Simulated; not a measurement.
# Effective band structure of VAu4

Aim: the bands of VAu4 unfolded onto the small cell's zone, to see what the superstructure does to them. Spin–orbit coupling is left out of the bands unless a step names it.

Method: DFT, LDA, plane-wave PAW, default files, scalar-relativistic.

**1. The starting structure**

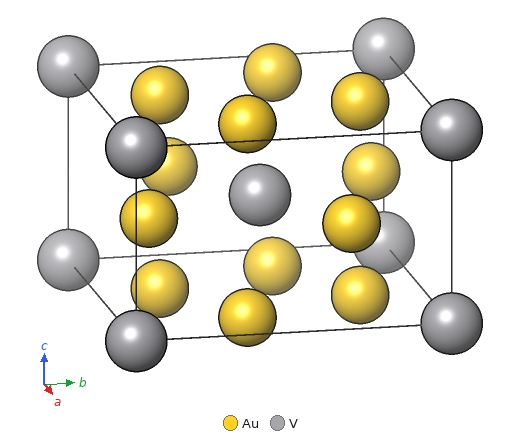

The starting structure, seen slightly off an axis (gold yellow, vanadium grey). This picture shows the conventional cell, with its axes. Some periodic images of atoms are drawn too.

**2. Effective bands**

The supercell folds the bands of 5 small cells together. Projecting each state on the small cell's wave vectors undoes that and gives the initial-state part of what angle-resolved photoemission maps, without matrix elements.

Input file input.yaml:

```yaml
crystal:
  lattice:
    - [-3.2455251747, 3.2455251747, 2.01502802]
    - [3.2455251747, -3.2455251747, 2.01502802]
    - [3.2455251747, 3.2455251747, -2.01502802]
  atoms:
    - { symbol: Au, position: [0.20474355, 0.60341642, 0.80815997] }
    - { symbol: Au, position: [0.79525645, 0.39658358, 0.19184003] }
    - { symbol: Au, position: [0.60341642, 0.79525645, 0.39867287] }
    - { symbol: Au, position: [0.39658358, 0.20474355, 0.60132713] }
    - { symbol: V, position: [0.0, 0.0, 0.0], spin: 2.0 }
magnetization:
  spin_polarized: true
kpoints:
  mp_grid: { grid: [10, 10, 10] }
  band_path:
    path:
      - [[0.0, 0.0, 0.0], [-0.5, 0.5, 0.0], [-0.5, 0.5, 0.5], [0.0, 0.0, 0.0], [-0.346368, -0.346368, 0.346368]]
      - [[-0.653632, 0.346368, 0.653632], [-0.5, 0.5, 0.5]]
      - [[-0.5, 0.5, 0.0], [-0.75, 0.25, 0.25], [-0.5, 0.0, 0.5], [0.0, 0.0, 0.0]]
    npoints: 6
scf:
  occupations: { method: fermi_dirac, width: 0.05 }
  n_extra_bands: 10
hamiltonian:
  xc: lda
  pseudopotentials: { kind: paw }
output:
  forces: true
  stress: true
  dos:
    projected: true
    de: 0.05
    e_range: [-30, 12]
    nscf_kmesh: { grid: [14, 14, 14] }
  fatbands: true
  eigenstates:
    kpoints:
      - [0.0, 0.0, 0.0]
      - [0.08384567, -0.08384567, 0.04192283]
      - [0.16769133, -0.16769133, 0.08384567]
      - [0.251537, -0.251537, 0.1257685]
      - [0.33538267, -0.33538267, 0.16769133]
      - [0.41922833, -0.41922833, 0.20961417]
      # [... 46 more points ...]
      - [-0.07769767, 0.077698, -0.32923533]
      - [-0.03577483, 0.035775, -0.41308067]
    e_range: [-9.0, 4.0]
    unfold: { supercell_matrix: [[2, -1, 0], [-1, 2, -1], [-1, 0, 2]] }
```

On the command line:

```console
> dft run input.yaml --threads 4 --pin off --max-ram 10240MiB --backend cpu --events-out ev --progress --plain --runs-dir out
```

Numbers of over 12 decimals in the logs are rounded to 6 here.

Output:

```text
scf.n_extra_bands = 10 over 45 filled bands (N_el = 89.0): the run solves 55 bands
Engine: dft, x86_64-unknown-linux-gnu
Pseudopotentials: kind: paw
Pseudopotential: Au, paw, valence charge 19, recommended cutoff 420 eV (normal), Au.paw
Pseudopotential: V, paw, valence charge 13, recommended cutoff 420 eV (normal), V.paw
Functional definition: SPW92
  exchange = slater_x
  correlation = pw_c
Crystal: 5 atoms, lattice volume = 84.901 Å³
Basis set: ecut = 420 eV, 1671 PW (Γ)
Bands: 55, of which v1, the nominal top of the filled ones, is band 45 counted from 1 (44 counted from 0)
Symmetry: 8 space group operations
Space group: I4/m (ITA 87), of the structure as read, at distance tolerance 4.4e-5 Å
Magnetic group: BNS 87.75 (UNI 735), of the structure as read, at distance tolerance 4.4e-5 Å
k-points: 144 of 1000
Non-local potential: Au, projectors of the file, l = 0: 3, l = 1: 2, l = 2: 2, l = 3: 1
Non-local potential: V, projectors of the file, l = 0: 3, l = 1: 2, l = 2: 3, l = 3: 1
PAW form: soft (Blöchl's): semilocal exchange-correlation on the pseudo side does not see the compensation charge
PAW frozen core: Au, regenerated for the run's functional, and the local potential with it (the file was generated under x = pbe(κ = 0.804, μ = 0.219515), c = pbe(β = 0.066725))
PAW frozen core: V, regenerated for the run's functional, and the local potential with it (the file was generated under x = pbe(κ = 0.804, μ = 0.219515), c = pbe(β = 0.066725))
PAW one-centre angular grid: Au, 590 points (default); XC on 64 Gauss nodes
PAW one-centre angular grid: V, 590 points (default); XC on 64 Gauss nodes
Initial density: superposition of atomic densities (chi_scale 0.1, normalization cell, long waves kept (reshape's long-wave potential 0.00 eV rms))
Starting moments: Σ|m| = 2 μB on 1 of 5 sites
Initial wavefunctions: pseudopotential atomic-orbital guess
Functional: x = slater, c = lda
SCF iter   1: F=—  HF=-54325.402155 eV  |F-HF|=—  |Δ(HF+E_count)|=         —  Δρ=1.01e-1 (↑1.01e-1 ↓7.83e-2)  dr2=4.59e1  dr2_m=3.48e-1  M=2.277 μB ∫|m|=2.555 μB  β_m=0.30  ethr=3.10e-3  ⟨swp⟩=4.9  Hψ=48409  notcnv=0  defer=120
Mixer restart at iter 1: flushing history
preconditioner: auto → Kerker (q_TF=auto, 2.750 Å⁻¹)  [metal: Δε(μ)=0.002 eV  Ē_g=7.603 eV  σ=0.050 eV  W_gap=0.01  n_scr=36 (ndim 8)  ℏωp=28.2 eV  f_vac=0.000  D(μ)=6.12/eV (n_scr^D=62)]
spin=Collinear: Kerker preconditioning applied to the charge; magnetization (m = ρ↑ − ρ↓) channel mixes plain (no charge-response kernel on spin).
SCF iter   2: F=—  HF=-54322.749814 eV  |F-HF|=—  |Δ(HF+E_count)|=    2.65e0  Δρ=4.65e-2 (↑4.65e-2 ↓4.58e-2)  dr2=1.52e1  dr2_m=1.61e-2  M=2.074 μB ∫|m|=2.271 μB  β_m=0.45  ethr=3.10e-3  ⟨swp⟩=2.9  Hψ=29538  notcnv=0  defer=765
SCF iter   3: F=—  HF=-54320.180666 eV  |F-HF|=—  |Δ(HF+E_count)|=    2.57e0  Δρ=1.36e-2 (↑1.36e-2 ↓1.28e-2)  dr2=1.29e0  dr2_m=7.53e-3  M=1.988 μB ∫|m|=2.165 μB  β_m=0.60  ethr=3.10e-3  ⟨swp⟩=3.0  Hψ=26973  notcnv=0  defer=758
SCF iter   4: F=—  HF=-54319.933728 eV  |F-HF|=—  |Δ(HF+E_count)|=   2.47e-1  Δρ=1.73e-2 (↑1.73e-2 ↓5.58e-3)  dr2=2.59e-1  dr2_m=5.77e-2  M=1.754 μB ∫|m|=1.923 μB  β_m=0.61  ethr=1.45e-3  ⟨swp⟩=2.2  Hψ=21162  notcnv=0  defer=733
SCF iter   5: F=—  HF=-54320.073120 eV  |F-HF|=—  |Δ(HF+E_count)|=   1.39e-1  Δρ=1.03e-2 (↑1.03e-2 ↓2.30e-3)  dr2=1.43e-1  dr2_m=1.84e-2  M=1.704 μB ∫|m|=1.866 μB  β_m=0.81  ethr=2.91e-4  ⟨swp⟩=2.1  Hψ=27358  notcnv=0  defer=727
SCF iter   6: F=—  HF=-54320.084614 eV  |F-HF|=—  |Δ(HF+E_count)|=   1.15e-2  Δρ=3.26e-3 (↑3.26e-3 ↓1.25e-3)  dr2=7.31e-3  dr2_m=3.13e-3  M=1.787 μB ∫|m|=1.956 μB  β_m=0.90  ethr=1.61e-4  ⟨swp⟩=2.3  Hψ=30020  notcnv=0  defer=727
SCF iter   7: F=—  HF=-54320.085558 eV  |F-HF|=—  |Δ(HF+E_count)|=   9.44e-4  Δρ=1.40e-3 (↑1.40e-3 ↓3.00e-4)  dr2=2.06e-3  dr2_m=4.33e-4  M=1.791 μB ∫|m|=1.962 μB  β_m=0.95  ethr=8.22e-6  ⟨swp⟩=2.1  Hψ=28082  notcnv=0  defer=707
SCF iter   8: F=—  HF=-54320.085406 eV  |F-HF|=—  |Δ(HF+E_count)|=   1.52e-4  Δρ=2.86e-4 (↑2.86e-4 ↓1.06e-4)  dr2=1.59e-4  dr2_m=1.56e-5  M=1.784 μB ∫|m|=1.955 μB  β_m=0.98  ethr=2.31e-6  ⟨swp⟩=2.0  Hψ=24413  notcnv=0  defer=707
SCF iter   9: F=—  HF=-54320.085383 eV  |F-HF|=—  |Δ(HF+E_count)|=   2.26e-5  Δρ=3.37e-5 (↑3.37e-5 ↓1.68e-5)  dr2=2.61e-6  dr2_m=9.58e-8  M=1.783 μB ∫|m|=1.953 μB  β_m=0.99  ethr=1.78e-7  ⟨swp⟩=1.7  Hψ=16311  notcnv=0  defer=707
SCF iter  10: F=—  HF=-54320.085383 eV  |F-HF|=—  |Δ(HF+E_count)|=   3.65e-7  Δρ=3.21e-5 (↑3.21e-5 ↓7.49e-6)  dr2=1.24e-6  dr2_m=2.21e-7  M=1.782 μB ∫|m|=1.952 μB  β_m=0.98  ethr=2.94e-9  ⟨swp⟩=2.1  Hψ=25852  notcnv=0  defer=707
SCF iter  11: F=—  HF=-54320.085383 eV  |F-HF|=—  |Δ(HF+E_count)|=   8.63e-8  Δρ=5.60e-6 (↑5.60e-6 ↓2.23e-6)  dr2=5.79e-8  dr2_m=5.26e-9  M=1.782 μB ∫|m|=1.952 μB  β_m=0.99  ethr=1.40e-9  ⟨swp⟩=1.9  Hψ=16435  notcnv=0  defer=707
SCF iter  12: F=—  HF=-54320.085383 eV  |F-HF|=—  |Δ(HF+E_count)|=   4.13e-9  Δρ=7.64e-6 (↑7.64e-6 ↓2.16e-6)  dr2=1.22e-7  dr2_m=7.02e-9  M=1.782 μB ∫|m|=1.952 μB  β_m=0.92  ethr=6.51e-11  ⟨swp⟩=1.0  Hψ=15852  notcnv=0  defer=707
SCF iter  13: F=-54320.085383 eV  HF=-54320.085383 eV  |F-HF|=1.47e-9  |Δ(HF+E_count)|=   1.03e-8  Δρ=1.29e-6 (↑1.29e-6 ↓3.00e-7)  dr2=1.72e-9  dr2_m=2.55e-10  M=1.782 μB ∫|m|=1.953 μB  ethr=6.51e-11  ⟨swp⟩=8.8  Hψ=57831  notcnv=0
SCF 1 converged in 13 iterations: F = -54320.085383 eV  dr2 = 1.72e-9
  greatest PAW one-centre occupation: 1.003 electrons in one spin orbital (limit 2), on the Au atom at site 3 (counted from 0), in its partial waves of l = 0
NSCF: frozen V_eff on 51 k-points
NSCF: frozen V_eff on 376 k-points
[...]
SCF converged after 13 iterations
Magnetization: 1.7822 μB (45.3911 up, 43.6089 down)
Absolute magnetization: 1.9626 μB (∫|ρ↑−ρ↓|, with the PAW one-centre terms)
Spin contamination: 0.0847 ħ² per cell (⟨S²⟩ above its minimum at these occupations)
Per-site moments (μB) at R_I (Å): [(0.00285766, 1.168678), (0.00285766, 1.168678), (0.00285766, 1.168678), (0.00285766, 1.168678), (1.669290, 1.180069)]
Free energy (F): -54320.085383 eV
Harris-Foulkes:  -54320.085383 eV  (|F-HF|=1.47e-9)
Internal energy: -54320.043715 eV  (E = F + TS)
E sigma→0 (E₀):  -54320.064549 eV
Entropy (-TS):   -0.041668 eV (-8.334 meV/atom)
Fermi energy:    19.033403 eV
--- Per-component energies (eV) ---
  E_band       = -1092.127054
  E_kinetic    = 2748.724065
  E_local      = -8066.533950  (includes V_loc(G=0)·N_el)
  E_nonlocal   = 282.140056
  E_hartree    = 3435.486196
  E_xc         = -1034.878811
  E_vxc        = -1263.234296  (∫ρ·V_xc dr)
  E_paw        = -38753.357758  (= ΣΔE_a)
  E_vpaw       = -1664.201207  (= ΣTr[D̂ρ^β])
  E_aug_tail   = 0.005615  (compensation charges beyond the density's cutoff)
  E_ewald      = -12934.066148
  E_core_change = 2.437020  (= ΣΔE_core)
  E_smearing   = -0.041668  (= −TS)
  E_closure    = 0.000000  (closes the sum)
  Σ components = -54320.085383   (vs F -54320.085383, Δ=0.00e0)
--- Forces (eV/Å), atoms counted from 1 ---
  atom   1  Au     0.05381304     0.10827788     0.00000000
  atom   2  Au    -0.05381304    -0.10827788    -0.00000000
  atom   3  Au    -0.10827788     0.05381304    -0.00000000
  atom   4  Au     0.10827788    -0.05381304     0.00000000
  atom   5  V      0.00000000    -0.00000000     0.00000000
  max |Σ_I F_I| component: 1.39e-17 eV/Å
--- Stress (GPa, compression-positive) ---
      -11.057494       0.000002       0.000000
       -0.000002     -11.057494       0.000000
        0.000000       0.000000     -11.155591
  P = ⅓ Tr σ = -11.0902 GPa (-110.902 kbar)
--- Band table (eV; the first three rows and the last of 288) ---
  k-point 0 ↑: bands = [... 41 lower, 16.8158, 18.2883, 18.6770, 19.0801, 19.0801, 20.6964, 20.6964, 21.5101, ... 6 higher]
  k-point 1 ↑: bands = [... 41 lower, 16.7972, 18.2368, 18.6696, 19.0639, 19.1183, 20.0802, 20.6939, 21.6512, ... 6 higher]
  k-point 2 ↑: bands = [... 41 lower, 16.7615, 18.1269, 18.6606, 19.0156, 19.2056, 19.4662, 20.6700, 21.5990, ... 6 higher]
  k-point 143 ↓: bands = [... 41 lower, 16.8879, 17.1707, 17.1707, 20.3128, 20.3933, 20.4316, 20.4316, 20.6035, ... 6 higher]
```

Run time: 56 s. Hardware: 4 threads of Intel Xeon Platinum 8488C (Sapphire Rapids), shared host; peak memory 1.6 GiB.

Reading the cycles: dr2 is the Hartree energy of the density residual (eV), the measure of convergence; HF is the Harris–Foulkes estimate of the energy, which meets the free energy F at convergence.

Numbers from this step:

- free energy: -54320.0854 eV
- energy at zero smearing: -54320.0645 eV
- smearing term TS: 0.04167 eV
- Fermi energy: 19.03 eV
- magnetization: 1.782 μB
- absolute magnetization: 1.963 μB
- site moments: 0.002858, 0.002858, 0.002858, 0.002858, 1.669 μB
- symmetry operations: 8
- pressure: -11.09 GPa
- zero of energy: Fermi level
- share of occupied states in no projected shell: 0.0199 of the occupied states in the window
- DOS at the Fermi level: 4.505 states/eV/cell

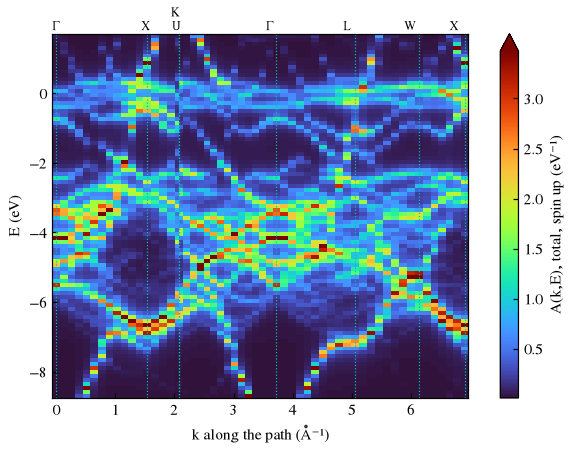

A(k,E), total, spin up over k along the path and E. Zero: Fermi level.

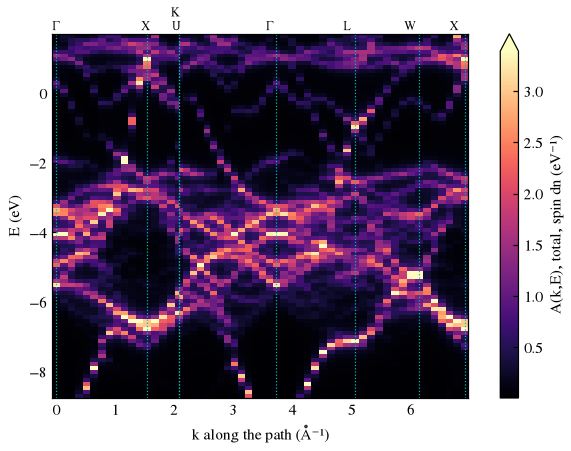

A(k,E), total, spin dn over k along the path and E. Zero: Fermi level.

Electronic bands along the path, in eV, zero at the Fermi level; # counts the bands kept:

```csv
point,up #25,up #26,up #27,up #28,down #22,down #23,down #24,down #25
Γ,0.05,0.05,1.66,1.66,-1.95,0.25,1.02,1.11
X,-0.21,0.19,0.33,0.87,-2.32,0.45,0.73,0.88
M,0.12,0.25,0.25,0.34,-2.15,-1.86,-1.86,1.28
Γ,0.05,0.05,1.66,1.66,-1.95,0.25,1.02,1.11
Z,-0.47,0.05,0.14,0.46,-1.75,-1.61,-1.61,-0.33
jump to Z0,-0.47,0.05,0.14,0.46,-1.75,-1.61,-1.61,-0.33
M,0.12,0.25,0.25,0.34,-2.15,-1.86,-1.86,1.28
jump to X,-0.21,0.19,0.33,0.87,-2.32,0.45,0.73,0.88
P,0.01,0.22,0.28,0.28,-2.05,-1.95,-1.45,1.12
N,-0.29,-0.16,0.07,0.37,-1.81,-1.07,-0.92,0.79
Γ,0.05,0.05,1.66,1.66,-1.95,0.25,1.02,1.11
```

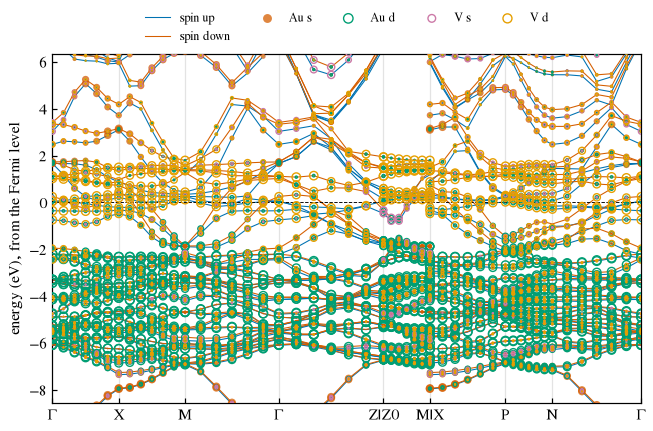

Electronic bands along the path; the two colours are the two spins; dots are coloured as in the legend, and their area grows with the weight.

Peaks of A(k,E) at the labelled points: for each region the eleven nearest the zero at most, each over 6 % of that point's highest, and the highest may be left out; weight and spread sum the levels within three half widths or 0.3 eV, so near peaks share levels. Peaks of the spectral function, the first 40 of 63 rows:

```csv
point,weight on,E (eV),A (1/eV),weight near the peak,rms spread of levels (eV)
Γ,total,-4.12,6.444,2.108,0.048
Γ,total,-3.42,6.438,2.468,0.071
Γ,total,-3.3,6.15,2.468,0.071
Γ,total,-2.44,1.273,0.319,0.068
Γ,total,-1.96,1.046,0.267,0.08
Γ,total,-0.74,1.249,0.294,0
Γ,total,-0.36,1.064,0.237,0
Γ,total,0.06,1.034,0.471,0.104
Γ,total,0.26,1.195,0.471,0.104
Γ,total,1.08,1.478,0.48,0.045
X,total,-6.78,5.604,3.29,0.111
X,total,-6.6,7.65,3.29,0.111
X,total,-3,3.349,1.606,0.123
X,total,-2.82,2.791,1.766,0.192
X,total,-2.52,4.22,1.538,0.139
X,total,-0.48,2.598,1.132,0.133
X,total,-0.22,2.296,1.132,0.133
X,total,0.2,2.248,1.046,0.115
X,total,0.44,2.608,1.451,0.204
X,total,0.88,6.56,2.501,0.086
X,total,1.36,1.916,0.519,0.065
U,total,-2.4,2.603,0.636,0.009
U,total,-1.7,0.765,0.275,0.104
U,total,-1.5,0.677,0.275,0.104
U,total,-1.06,1.126,0.574,0.098
U,total,-0.86,1.652,0.574,0.098
U,total,-0.26,1.644,0.776,0.129
U,total,-0.06,1.144,0.559,0.097
U,total,0.42,0.537,0.11,0
U,total,1.08,1.104,0.494,0.127
U,total,1.3,0.848,0.418,0.136
K,total,-2.82,3.144,0.864,0.035
K,total,-2.22,4.373,1.101,0.02
K,total,-0.96,0.458,0.144,0.131
K,total,-0.68,0.366,0.292,0.223
K,total,-0.44,0.77,0.355,0.146
K,total,-0.26,0.808,0.305,0.097
K,total,0.28,1.69,0.62,0.111
K,total,0.48,0.821,0.701,0.184
K,total,0.7,0.961,0.309,0.104
```

The DOS has structure finer than the step of the table below, so its rows give means over 1 eV, whole bins alone (the curve runs from -11.1 to 6.97 eV). Peaks (eV: height): total -6.2: 11.3, -5.1: 10.7, -4.7: 11.9, -3.3: 12.9; Au 5d -6.2: 9.71, -5.1: 9.98, -4.7: 11.2, -3.3: 11.9; V 3d -0.2: 4.87, 0.1: 4.82, 1.3: 4.67; Au 6s -6.9: 1.68, -6.5: 1.05, -1.8: 0.977, 3.7: 0.708; Au 6p* -1.1: 0.315, 1.8: 0.469, 5.4: 1.03.

* holds the states left over by the projection beside any projected weight of its own, shared among the starred shells. Table of DOS by E, zero at the Fermi level; means over each step; values in states/eV/cell:

```csv
E (eV),total,Au 5d,V 3d,Au 6s,Au 6p*,V 4s,V 4p*
-10,0.0119,3.4e-5,0,0.00976,3.8e-5,0.00207,1.2e-5
-9,0.352,0.00641,4.2e-4,0.290,0.00232,0.0521,9.3e-4
-8,0.836,0.0960,0.00583,0.655,0.00760,0.0679,0.00362
-7,3.63,2.25,0.0907,1.15,0.0180,0.110,0.00733
-6,9.05,7.96,0.220,0.628,0.0541,0.165,0.0159
-5,9.54,8.88,0.177,0.279,0.103,0.0770,0.0275
-4,9.26,8.42,0.283,0.325,0.115,0.0892,0.0297
-3,7.97,7.28,0.266,0.239,0.0903,0.0710,0.0227
-2,4.00,2.91,0.392,0.535,0.102,0.0428,0.0261
-1,2.32,0.542,1.01,0.378,0.259,0.0703,0.0645
0,4.01,0.568,2.91,0.196,0.183,0.108,0.0454
1,4.38,0.485,2.89,0.440,0.336,0.137,0.0837
2,2.31,0.203,0.966,0.530,0.414,0.0907,0.104
3,1.47,0.0826,0.297,0.537,0.381,0.0732,0.0952
4,1.75,0.0792,0.206,0.604,0.566,0.153,0.141
5,1.71,0.0495,0.0919,0.378,0.863,0.114,0.216
6,1.56,0.0334,0.0437,0.291,0.857,0.119,0.214
```

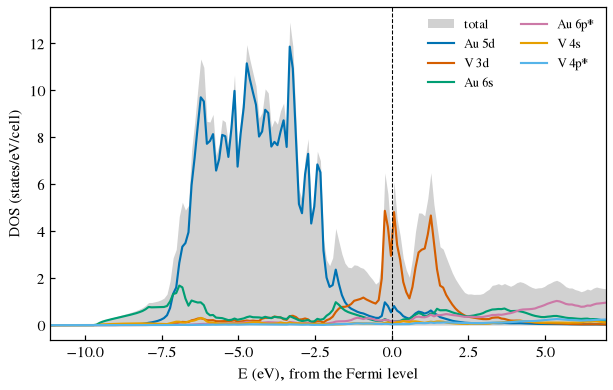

DOS, plotted against E.

Sums over each group's atoms; a table of it gives point samples, which can step over narrow peaks. Table of DOS of the group by E, zero at the Fermi level; values in states/eV:

```csv
E (eV),Au1: Au 5d,V5: V 3d,Au1: Au 6s,V5: V 4s
-10,0,0,0,0
-9,0.00472,3.0e-4,0.294,0.0543
-8,0.0810,0.00492,0.687,0.0721
-7,2.04,0.0937,1.46,0.130
-6,8.39,0.226,0.591,0.173
-5,8.50,0.170,0.261,0.0671
-4,8.58,0.320,0.332,0.0685
-3,6.23,0.283,0.217,0.0717
-2,1.91,0.318,0.581,0.0409
-1,0.518,1.11,0.375,0.0761
0,0.693,3.77,0.170,0.103
1,0.544,3.31,0.456,0.122
2,0.183,0.851,0.540,0.0792
3,0.0793,0.262,0.532,0.0648
4,0.0807,0.192,0.599,0.163
5,0.0477,0.0885,0.352,0.108
6,0.0322,0.0406,0.281,0.112
```

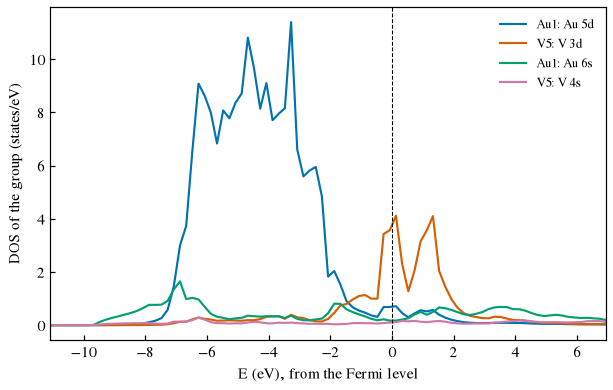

DOS of the group, plotted against E.

(Continued in part 2 of 2.)

[Logs are printed without paths, hosts, clocks, repeated set-up lines and the standing remarks that a program may print on its own settings, such as how far it seeks lower states.]

[Hosts, paths, dates, database ids (printed as entryN), source tags and the programs' standing remarks are cut or masked in the printed files.]

[Maps of the electrostatic potential energy from the program leave out the sawtooth potential of an applied field or a dipole correction, so their vacuum need not be flat; work functions include it.]
